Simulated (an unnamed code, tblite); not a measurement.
# The cluster Ti2H2: rung by rung

How do method and basis change the picture of the cluster Ti2H2 (singlet)?

Method: as each input shows; program: unnamed code, Gaussian basis.

The runs, in order: GFN1-xTB, GFN2-xTB, PBE-D4/def2-TZVP, r2SCAN-D4/def2-TZVP, HSE06-D4/def2-TZVP, PBE-QIDH/def2-TZVP, B2PLYP/def2-TZVP, revPBE-D4/def2-TZVP, ωB97M-V/def2-TZVP, PBE-D4/def2-SVP, PBE0-D4/def2-SVP, HF/STO-3G, PBE0-D4/def2-TZVPD, PBE-D4/def2-TZVPD, r2SCAN-D4/def2-TZVPD, CCSD(T)/def2-TZVPP, MP2/def2-TZVP, RPA/def2-TZVP, CCSD(T)/def2-TZVPD.

3 further runs of the same task are left out: 3 that didn't finish. Runs told in other sessions of the task aren't counted.

### Step 1. The relaxed structure

The geometry is that of the singlet, from an earlier relaxation (r2SCAN-D4/def2-TZVP). At that level it is the lowest of the isomers that a small search found.

4 atoms, charge 0, spin multiplicity 1.

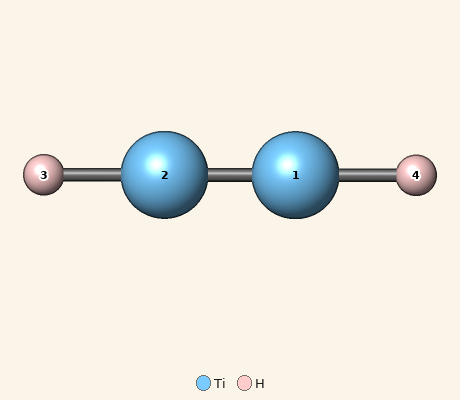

The geometry (titanium blue, hydrogen pink); atoms are numbered from 1 in the order of the file.

Geometry (Å):

```xyz
4
H2Ti2
Ti   -0.54951    0.55073   -0.53792
Ti    0.54929   -0.55077    0.53809
H     1.56365   -1.56522    1.52744
H    -1.56344    1.56527   -1.52762
```

No spin-orbit coupling is included.

PBE0-D4/def2-TZVP was run before; its log isn't repeated, and its numbers join the tables.

### Step 2. GFN1-xTB

Tight binding, by tblite at 300 K electronic temperature and without a spin-polarisation term:

```python
tblite.interface.Calculator('GFN1-xTB', numbers, positions, charge=0, uhf=0).singlepoint()
```

Energy -93.5677 eV, HOMO -10.29 eV, LUMO -9.87 eV.

### Step 3. GFN2-xTB

Tight binding, by tblite at 300 K electronic temperature and without a spin-polarisation term:

```python
tblite.interface.Calculator('GFN2-xTB', numbers, positions, charge=0, uhf=0).singlepoint()
```

Energy -100.6259 eV, HOMO -8.32 eV, LUMO -7.91 eV.

### Step 4. PBE-D4/def2-TZVP

start.molden holds the orbitals of an earlier run on this state, given as this run's starting guess.

in.yaml

```yaml
crystal:
  periodic: [false, false, false]
  atoms:
    - {symbol: Ti, position_ang: [-0.549512, 0.550730, -0.537916]}
    - {symbol: Ti, position_ang: [0.549292, -0.550767, 0.538092]}
    - {symbol: H, position_ang: [1.563646, -1.565219, 1.527441]}
    - {symbol: H, position_ang: [-1.563436, 1.565266, -1.527616]}
basis:
  gaussian: {orbitals: def2-TZVP, initial_orbitals: start.molden}
hamiltonian: {xc: pbe, dispersion: d4}
scf: {omitted_lower_state_checks: [starts]}
output: {orbitals: {seedname: orbitals}}
```

Command:

```console
$ dft run in.yaml --threads 4 --pin off --events-out ev --progress --plain --max-ram 3916MiB
```

What it wrote:

```text
Functional definition: PBE
  name "PBE"
  cite "Perdew, Burke & Ernzerhof, Phys. Rev. Lett. 77, 3865 (1996) doi:10.1103/PhysRevLett.77.3865"
  parent pbe
  parameter kappa = 0.804
  parameter beta = 0.06672455060314922
  exchange = pbe_x(kappa = kappa, mu = beta*pi^2/3)
  correlation = pbe_c(beta = beta)
these checks for a lower state are left out or cut short: starts
914 factors; their error is unknown
mean field evaluation 1: about -46246.2051 eV, gradient 8.4e0 eV
mean field evaluation 2: about -46246.3065 eV, gradient 1.3e-1 eV
mean field evaluation 4: about -46246.3013 eV, gradient 7.3e-4 eV
mean field -46246.30134425 eV, -1699.5202275321 hartree, gradient 5.0e-6 eV, S^2 0.000000; 0 other end points of the search recorded, 0 dependent functions left out
reference -46246.30138958 eV, -1699.5202291983 hartree; 23, 23 occupied and 79, 79 virtual orbitals, 914 factors
Total energy: -46246.37665769 eV, -1699.5229952500 hartree
Checks for a lower state left out: starts
```

It took 0.96 s on 4 threads of Arm Neoverse V1, shared host.

HOMO -5.19 eV, LUMO -4.47 eV.

### Step 5. r2SCAN-D4/def2-TZVP

in.yaml: that of step 4 with these lines changed.

```diff
@@ -9,3 +9,3 @@
   gaussian: {orbitals: def2-TZVP, initial_orbitals: start.molden}
-hamiltonian: {xc: pbe, dispersion: d4}
+hamiltonian: {xc: r2scan, dispersion: d4}
 scf: {omitted_lower_state_checks: [starts]}
```

Same command.

What it wrote:

```text
Functional definition: r2SCAN
  name "r2SCAN"
  cite "Furness, Kaplan, Ning, Perdew & Sun, J. Phys. Chem. Lett. 11, 8208 (2020) doi:10.1021/acs.jpclett.0c02405"
  cite "Furness, Kaplan, Ning, Perdew & Sun, J. Phys. Chem. Lett. 11, 9248 (2020) doi:10.1021/acs.jpclett.0c03077"
  parent r2scan
  parameter k0 = 0.174
  parameter k1 = 0.065
  parameter a1 = 4.9479
  exchange = r2scan_x(k0 = k0, k1 = k1, a1 = a1)
  correlation = r2scan_c
these checks for a lower state are left out or cut short: starts
914 factors; their error is unknown
mean field evaluation 1: about -46256.0301 eV, gradient 5.5e0 eV
mean field evaluation 2: about -46256.0783 eV, gradient 5.0e-2 eV
mean field evaluation 4: about -46256.0687 eV, gradient 5.3e-5 eV
mean field -46256.06871514 eV, -1699.8791717920 hartree, gradient 2.0e-5 eV, S^2 0.000000; 0 other end points of the search recorded, 0 dependent functions left out
reference -46256.06873027 eV, -1699.8791723478 hartree; 23, 23 occupied and 79, 79 virtual orbitals, 914 factors
Total energy: -46256.08437158 eV, -1699.8797471555 hartree
Checks for a lower state left out: starts
```

Wall time 2.9 s (4 threads of Arm Neoverse V1, shared host).

From the report: HOMO -5.23 eV, LUMO -4.35 eV.

### Step 6. HSE06-D4/def2-TZVP

in.yaml: that of step 5 with these lines changed.

```diff
@@ -9,3 +9,3 @@
   gaussian: {orbitals: def2-TZVP, initial_orbitals: start.molden}
-hamiltonian: {xc: r2scan, dispersion: d4}
+hamiltonian: {xc: hse06, dispersion: d4}
 scf: {omitted_lower_state_checks: [starts]}
```

Same command.

What it wrote, cut to the lines that bear on the results:

```text
Functional definition: HSE06
  name "HSE06"
  cite "Heyd, Scuseria & Ernzerhof, J. Chem. Phys. 118, 8207 (2003) doi:10.1063/1.1564060"
  cite "Krukau, Vydrov, Izmaylov & Scuseria, J. Chem. Phys. 125, 224106 (2006) doi:10.1063/1.2404663"
  cite "Heyd & Scuseria, J. Chem. Phys. 120, 7274 (2004) doi:10.1063/1.1668634"
  cite "Ernzerhof & Perdew, J. Chem. Phys. 109, 3313 (1998) doi:10.1063/1.476928"
  cite "Perdew, Burke & Ernzerhof, Phys. Rev. Lett. 77, 3865 (1996) doi:10.1103/PhysRevLett.77.3865"
  parent pbe
[...]
  # The whole range is PBE's own exchange, as in plane waves. The composition of these papers is wPBEh.
[...]
1020 factors; their error is unknown
74 factors; integrals over basis functions are off by at most 3.8e-6 eV
[...]
mean field -46246.13467710 eV, -1699.5141026274 hartree, gradient 2.3e-5 eV, S^2 0.000000; 0 other end points of the search recorded, 0 dependent functions left out
reference -46246.13472265 eV, -1699.5141043015 hartree; 23, 23 occupied and 79, 79 virtual orbitals, 1020 factors
Total energy: -46246.19644804 eV, -1699.5163726677 hartree
Checks for a lower state left out: starts
```

Run time: 1.4 s. Hardware: 4 threads of Arm Neoverse V1, shared host.

HOMO -5.58 eV, LUMO -3.39 eV.

### Step 7. PBE-QIDH/def2-TZVP

in.yaml: that of step 6 with these lines changed.

```diff
@@ -9,4 +9,3 @@
   gaussian: {orbitals: def2-TZVP, initial_orbitals: start.molden}
-hamiltonian: {xc: hse06, dispersion: d4}
+hamiltonian: {xc: {name: PBE-QIDH}}
 scf: {omitted_lower_state_checks: [starts]}
-output: {orbitals: {seedname: orbitals}}
```

Same command.

What it wrote, cut to the lines that bear on the results:

```text
Functional definition: PBE-QIDH
  name "PBE-QIDH"
  cite "Brémond, Sancho-García, Pérez-Jiménez & Adamo, J. Chem. Phys. 141, 031101 (2014) doi:10.1063/1.4890314"
  cite "Perdew, Burke & Ernzerhof, Phys. Rev. Lett. 77, 3865 (1996) doi:10.1103/PhysRevLett.77.3865"
[...]
904 factors; integrals over basis functions are off by at most 6.5e-4 eV
[...]
mean field -46230.50192018 eV, -1698.9396094068 hartree, gradient 2.0e-6 eV, S^2 0.000000; 0 other end points of the search recorded, 0 dependent functions left out; unrestricted orbitals would lower it
10 core orbitals not correlated: weight in the atoms' cores, before any rotation towards them, 1.000 or more for the frozen orbitals, at most 0.000 for the correlated occupied ones
reference -46230.50193408 eV, -1698.9396099176 hartree; 13, 13 occupied and 79, 79 virtual orbitals, 904 factors
second order -27.99398014 eV of doubles, -0.00000000 eV of singles
Total energy: -46239.83326079 eV, -1699.2825298494 hartree
Checks for a lower state left out: starts
```

Wall time 2.2 s (4 threads of Arm Neoverse V1, shared host).

 Doubts: restricted state is unstable towards broken spin symmetry.

### Step 8. B2PLYP/def2-TZVP

in.yaml: that of step 7 with these lines changed.

```diff
@@ -9,3 +9,3 @@
   gaussian: {orbitals: def2-TZVP, initial_orbitals: start.molden}
-hamiltonian: {xc: {name: PBE-QIDH}}
+hamiltonian: {xc: {name: B2PLYP}}
 scf: {omitted_lower_state_checks: [starts]}
```

Launched as before.

What it wrote, cut to the lines that bear on the results:

```text
Functional definition: B2PLYP
  name "B2PLYP"
  cite "Grimme, J. Chem. Phys. 124, 034108 (2006) doi:10.1063/1.2148954"
  cite "Becke, Phys. Rev. A 38, 3098 (1988) doi:10.1103/PhysRevA.38.3098"
  cite "Lee, Yang & Parr, Phys. Rev. B 37, 785 (1988) doi:10.1103/PhysRevB.37.785"
[...]
904 factors; integrals over basis functions are off by at most 6.5e-4 eV
[...]
mean field -46240.37272137 eV, -1699.3023546598 hartree, gradient 1.1e-6 eV, S^2 0.000000; 0 other end points of the search recorded, 0 dependent functions left out
10 core orbitals not correlated: weight in the atoms' cores, before any rotation towards them, 1.000 or more for the frozen orbitals, at most 0.000 for the correlated occupied ones
reference -46240.37286522 eV, -1699.3023599463 hartree; 13, 13 occupied and 79, 79 virtual orbitals, 904 factors
second order -31.35001052 eV of doubles, -0.00000000 eV of singles
Total energy: -46248.83736806 eV, -1699.6134246882 hartree
Checks for a lower state left out: starts
```

Wall time 2.4 s (4 threads of Arm Neoverse V1, shared host).

### Step 9. revPBE-D4/def2-TZVP

in.yaml: that of step 8 with these lines changed.

```diff
@@ -9,3 +9,4 @@
   gaussian: {orbitals: def2-TZVP, initial_orbitals: start.molden}
-hamiltonian: {xc: {name: B2PLYP}}
+hamiltonian: {xc: {name: revPBE}, dispersion: d4}
 scf: {omitted_lower_state_checks: [starts]}
+output: {orbitals: {seedname: orbitals}}
```

Same command.

What it wrote:

```text
Functional definition: revPBE
  name "revPBE"
  cite "Zhang & Yang, Phys. Rev. Lett. 80, 890 (1998) doi:10.1103/PhysRevLett.80.890"
  cite "Perdew, Burke & Ernzerhof, Phys. Rev. Lett. 77, 3865 (1996) doi:10.1103/PhysRevLett.77.3865"
  parameter kappa = 1.245
  parameter beta = 0.06672455060314922
  exchange = pbe_x(kappa = kappa, mu = beta*pi^2/3)
  correlation = pbe_c(beta = beta)
these checks for a lower state are left out or cut short: starts
914 factors; their error is unknown
mean field evaluation 1: about -46253.0497 eV, gradient 7.5e0 eV
mean field evaluation 2: about -46253.1405 eV, gradient 1.1e-1 eV
mean field evaluation 4: about -46253.1352 eV, gradient 3.9e-4 eV
mean field -46253.13522758 eV, -1699.7713681126 hartree, gradient 2.3e-5 eV, S^2 0.000000; 0 other end points of the search recorded, 0 dependent functions left out
reference -46253.13528368 eV, -1699.7713701741 hartree; 23, 23 occupied and 79, 79 virtual orbitals, 914 factors
Total energy: -46253.30724017 eV, -1699.7776894585 hartree
Checks for a lower state left out: starts
```

Run time: 1.2 s. Hardware: 4 threads of Arm Neoverse V1, shared host.

Report: HOMO -5.10 eV, LUMO -4.39 eV.

### Step 10. ωB97M-V/def2-TZVP

in.yaml: that of step 9 with these lines changed.

```diff
@@ -9,3 +9,3 @@
   gaussian: {orbitals: def2-TZVP, initial_orbitals: start.molden}
-hamiltonian: {xc: {name: revPBE}, dispersion: d4}
+hamiltonian: {xc: {name: wB97M-V}}
 scf: {omitted_lower_state_checks: [starts]}
```

The command is unchanged.

What it wrote, cut to the lines that bear on the results:

```text
Functional definition: wB97M-V
  name "wB97M-V"
  cite "Mardirossian & Head-Gordon, J. Chem. Phys. 144, 214110 (2016) doi:10.1063/1.4952647"
  cite "Becke, J. Chem. Phys. 107, 8554 (1997) doi:10.1063/1.475007"
  cite "Vydrov & Van Voorhis, J. Chem. Phys. 133, 244103 (2010) doi:10.1063/1.3521275"
  # Of w^i u^j: cxij and so on, Table III.
[...]
  gx(w, u) = 1 - cx + cx01*u + cx10*w
  gss(w, u) = css00 + css04*u^4 + css10*w + css20*w^2 + css43*w^4*u^3
  gos(w, u) = cos00 + cos10*w + (cos20 + cos21*u)*w^2 + (cos60 + cos61*u)*w^6
[...]
      + integral(e_c_pw_mod_opposite_spin*gos(b97_w_opposite, b97_u_opposite)) + vv10(b, c)
[...]
990 factors; their error is unknown
222 factors; integrals over basis functions are off by at most 2.4e-5 eV
[...]
mean field -46254.16624098 eV, -1699.8092571563 hartree, gradient 1.3e-5 eV, S^2 0.000000; 0 other end points of the search recorded, 0 dependent functions left out
reference -46254.16629664 eV, -1699.8092592014 hartree; 23, 23 occupied and 79, 79 virtual orbitals, 990 factors
Total energy: -46254.16629664 eV, -1699.8092592014 hartree
Checks for a lower state left out: starts
```

It took 7.5 s on 4 threads of Arm Neoverse V1, shared host.

Report: HOMO -7.97 eV, LUMO -0.57 eV.

### Step 11. PBE-D4/def2-SVP

in.yaml: that of step 10 with these lines changed.

```diff
@@ -8,4 +8,4 @@
 basis:
-  gaussian: {orbitals: def2-TZVP, initial_orbitals: start.molden}
-hamiltonian: {xc: {name: wB97M-V}}
+  gaussian: {orbitals: def2-SVP, initial_orbitals: start.molden}
+hamiltonian: {xc: pbe, dispersion: d4}
 scf: {omitted_lower_state_checks: [starts]}
```

Same command.

What it wrote:

```text
Functional definition: PBE
  name "PBE"
  cite "Perdew, Burke & Ernzerhof, Phys. Rev. Lett. 77, 3865 (1996) doi:10.1103/PhysRevLett.77.3865"
  parent pbe
  parameter kappa = 0.804
  parameter beta = 0.06672455060314922
  exchange = pbe_x(kappa = kappa, mu = beta*pi^2/3)
  correlation = pbe_c(beta = beta)
these checks for a lower state are left out or cut short: starts
876 factors; their error is unknown
mean field evaluation 1: about -46240.0996 eV, gradient 6.9e0 eV
mean field evaluation 2: about -46240.2552 eV, gradient 1.4e-1 eV
mean field evaluation 4: about -46240.2358 eV, gradient 3.7e-4 eV
mean field -46240.23576040 eV, -1699.2973214373 hartree, gradient 1.4e-5 eV, S^2 0.000000; 0 other end points of the search recorded, 0 dependent functions left out
reference -46240.23581814 eV, -1699.2973235590 hartree; 23, 23 occupied and 49, 49 virtual orbitals, 876 factors
Total energy: -46240.31108624 eV, -1699.3000896107 hartree
Checks for a lower state left out: starts
```

Run time: 1.1 s. Hardware: 4 threads of Arm Neoverse V1, shared host.

From the report: HOMO -5.08 eV, LUMO -4.23 eV.

### Step 12. PBE0-D4/def2-SVP

in.yaml: that of step 11 with these lines changed.

```diff
@@ -9,3 +9,3 @@
   gaussian: {orbitals: def2-SVP, initial_orbitals: start.molden}
-hamiltonian: {xc: pbe, dispersion: d4}
+hamiltonian: {xc: pbe0, dispersion: d4}
 scf: {omitted_lower_state_checks: [starts]}
```

Same command.

What it wrote:

```text
Functional definition: PBE0
  name "PBE0"
  cite "Adamo & Barone, J. Chem. Phys. 110, 6158 (1999) doi:10.1063/1.478522"
  cite "Perdew, Burke & Ernzerhof, Phys. Rev. Lett. 77, 3865 (1996) doi:10.1103/PhysRevLett.77.3865"
  parent pbe
  parameter a = 0.25
  parameter kappa = 0.804
  parameter beta = 0.06672455060314922
  exchange = (1 - a)*pbe_x(kappa = kappa, mu = beta*pi^2/3) + a*exact_x
  correlation = pbe_c(beta = beta)
these checks for a lower state are left out or cut short: starts
808 factors; integrals over basis functions are off by at most 6.1e-4 eV
mean field evaluation 1: about -46240.4975 eV, gradient 3.8e0 eV
mean field evaluation 2: about -46240.5423 eV, gradient 4.7e-2 eV
mean field evaluation 4: about -46240.5823 eV, gradient 5.2e-4 eV
mean field -46240.58234760 eV, -1699.3100582819 hartree, gradient 1.0e-5 eV, S^2 0.000000; 0 other end points of the search recorded, 0 dependent functions left out
reference -46240.58239244 eV, -1699.3100599297 hartree; 23, 23 occupied and 49, 49 virtual orbitals, 808 factors
Total energy: -46240.64663567 eV, -1699.3124208247 hartree
Checks for a lower state left out: starts
```

Run time: 1.5 s. Hardware: 4 threads of Arm Neoverse V1, shared host.

HOMO -5.88 eV, LUMO -2.72 eV.

### Step 13. HF/STO-3G

in.yaml: that of step 12 with these lines changed.

```diff
@@ -8,4 +8,4 @@
 basis:
-  gaussian: {orbitals: def2-SVP, initial_orbitals: start.molden}
-hamiltonian: {xc: pbe0, dispersion: d4}
+  gaussian: {orbitals: STO-3G}
+hamiltonian: {xc: hf}
 scf: {omitted_lower_state_checks: [starts]}
```

Launched as before.

What it wrote:

```text
Functional definition: HF
  name "HF"
  cite "Fock, Z. Phys. 61, 126 (1930) doi:10.1007/BF01340294"
  parent pbe
  exchange = exact_x
  correlation = 0
these checks for a lower state are left out or cut short: starts
507 factors; integrals over basis functions are off by at most 2.1e-4 eV
mean field evaluation 1: about -45724.0293 eV, gradient 1.5e1 eV
mean field evaluation 2: about -45724.0398 eV, gradient 1.5e1 eV
mean field evaluation 4: about -45725.1826 eV, gradient 1.0e0 eV
mean field evaluation 8: about -45725.2016 eV, gradient 1.4e-2 eV
mean field -45725.20156968 eV, -1680.3701640311 hartree, gradient 1.9e-5 eV, S^2 0.000000; 0 other end points of the search recorded, 0 dependent functions left out
reference -45725.20156968 eV, -1680.3701640311 hartree; 23, 23 occupied and 15, 15 virtual orbitals, 507 factors
Total energy: -45725.20156968 eV, -1680.3701640311 hartree
Checks for a lower state left out: starts
```

Run time: 0.61 s. Hardware: 4 threads of Arm Neoverse V1, shared host.

Report: HOMO -5.01 eV, LUMO 6.39 eV.

### Step 14. PBE0-D4/def2-TZVPD

in.yaml: that of step 13 with these lines changed.

```diff
@@ -8,4 +8,4 @@
 basis:
-  gaussian: {orbitals: STO-3G}
-hamiltonian: {xc: hf}
+  gaussian: {orbitals: def2-TZVPD, initial_orbitals: start.molden}
+hamiltonian: {xc: pbe0, dispersion: d4}
 scf: {omitted_lower_state_checks: [starts]}
```

Launched as before.

What it wrote:

```text
Functional definition: PBE0
  name "PBE0"
  cite "Adamo & Barone, J. Chem. Phys. 110, 6158 (1999) doi:10.1063/1.478522"
  cite "Perdew, Burke & Ernzerhof, Phys. Rev. Lett. 77, 3865 (1996) doi:10.1103/PhysRevLett.77.3865"
  parent pbe
  parameter a = 0.25
  parameter kappa = 0.804
  parameter beta = 0.06672455060314922
  exchange = (1 - a)*pbe_x(kappa = kappa, mu = beta*pi^2/3) + a*exact_x
  correlation = pbe_c(beta = beta)
these checks for a lower state are left out or cut short: starts
1082 factors; their error is unknown
mean field evaluation 1: about -46246.3456 eV, gradient 3.9e0 eV
mean field evaluation 2: about -46246.3561 eV, gradient 2.8e-2 eV
mean field evaluation 4: about -46246.5861 eV, gradient 9.6e-5 eV
mean field -46246.58614922 eV, -1699.5306939220 hartree, gradient 1.8e-5 eV, S^2 0.000000; 0 other end points of the search recorded, 0 dependent functions left out
reference -46246.58618916 eV, -1699.5306953898 hartree; 23, 23 occupied and 91, 91 virtual orbitals, 1082 factors
Total energy: -46246.65043239 eV, -1699.5330562848 hartree
Checks for a lower state left out: starts
```

Run time: 3.1 s. Hardware: 4 threads of Arm Neoverse V1, shared host.

From the report: HOMO -5.98 eV, LUMO -3.00 eV.

### Step 15. PBE-D4/def2-TZVPD

in.yaml: that of step 14 with these lines changed.

```diff
@@ -9,3 +9,3 @@
   gaussian: {orbitals: def2-TZVPD, initial_orbitals: start.molden}
-hamiltonian: {xc: pbe0, dispersion: d4}
+hamiltonian: {xc: pbe, dispersion: d4}
 scf: {omitted_lower_state_checks: [starts]}
```

The command is unchanged.

What it wrote:

```text
Functional definition: PBE
  name "PBE"
  cite "Perdew, Burke & Ernzerhof, Phys. Rev. Lett. 77, 3865 (1996) doi:10.1103/PhysRevLett.77.3865"
  parent pbe
  parameter kappa = 0.804
  parameter beta = 0.06672455060314922
  exchange = pbe_x(kappa = kappa, mu = beta*pi^2/3)
  correlation = pbe_c(beta = beta)
these checks for a lower state are left out or cut short: starts
954 factors; their error is unknown
mean field evaluation 1: about -46246.2166 eV, gradient 9.5e0 eV
mean field evaluation 2: about -46246.3292 eV, gradient 1.6e-1 eV
mean field evaluation 4: about -46246.3131 eV, gradient 7.1e-4 eV
mean field -46246.31309684 eV, -1699.5206594320 hartree, gradient 1.9e-5 eV, S^2 0.000000; 0 other end points of the search recorded, 0 dependent functions left out
reference -46246.31314875 eV, -1699.5206613398 hartree; 23, 23 occupied and 91, 91 virtual orbitals, 954 factors
Total energy: -46246.38841685 eV, -1699.5234273915 hartree
Checks for a lower state left out: starts
```

Run time: 2 s. Hardware: 4 threads of Arm Neoverse V1, shared host.

HOMO -5.20 eV, LUMO -4.48 eV.

### Step 16. r2SCAN-D4/def2-TZVPD

in.yaml: that of step 15 with these lines changed.

```diff
@@ -9,3 +9,3 @@
   gaussian: {orbitals: def2-TZVPD, initial_orbitals: start.molden}
-hamiltonian: {xc: pbe, dispersion: d4}
+hamiltonian: {xc: r2scan, dispersion: d4}
 scf: {omitted_lower_state_checks: [starts]}
```

Same command.

What it wrote:

```text
Functional definition: r2SCAN
  name "r2SCAN"
  cite "Furness, Kaplan, Ning, Perdew & Sun, J. Phys. Chem. Lett. 11, 8208 (2020) doi:10.1021/acs.jpclett.0c02405"
  cite "Furness, Kaplan, Ning, Perdew & Sun, J. Phys. Chem. Lett. 11, 9248 (2020) doi:10.1021/acs.jpclett.0c03077"
  parent r2scan
  parameter k0 = 0.174
  parameter k1 = 0.065
  parameter a1 = 4.9479
  exchange = r2scan_x(k0 = k0, k1 = k1, a1 = a1)
  correlation = r2scan_c
these checks for a lower state are left out or cut short: starts
954 factors; their error is unknown
mean field evaluation 1: about -46256.0416 eV, gradient 6.7e0 eV
mean field evaluation 2: about -46256.1020 eV, gradient 7.3e-2 eV
mean field evaluation 4: about -46256.0811 eV, gradient 1.5e-4 eV
mean field -46256.08111736 eV, -1699.8796275652 hartree, gradient 2.6e-5 eV, S^2 0.000000; 0 other end points of the search recorded, 0 dependent functions left out
reference -46256.08113825 eV, -1699.8796283328 hartree; 23, 23 occupied and 91, 91 virtual orbitals, 954 factors
Total energy: -46256.09677957 eV, -1699.8802031406 hartree
Checks for a lower state left out: starts
```

Run time: 3.7 s. Hardware: 4 threads of Arm Neoverse V1, shared host.

From the report: HOMO -5.24 eV, LUMO -4.37 eV.

(Continued in part 2 of 2.)
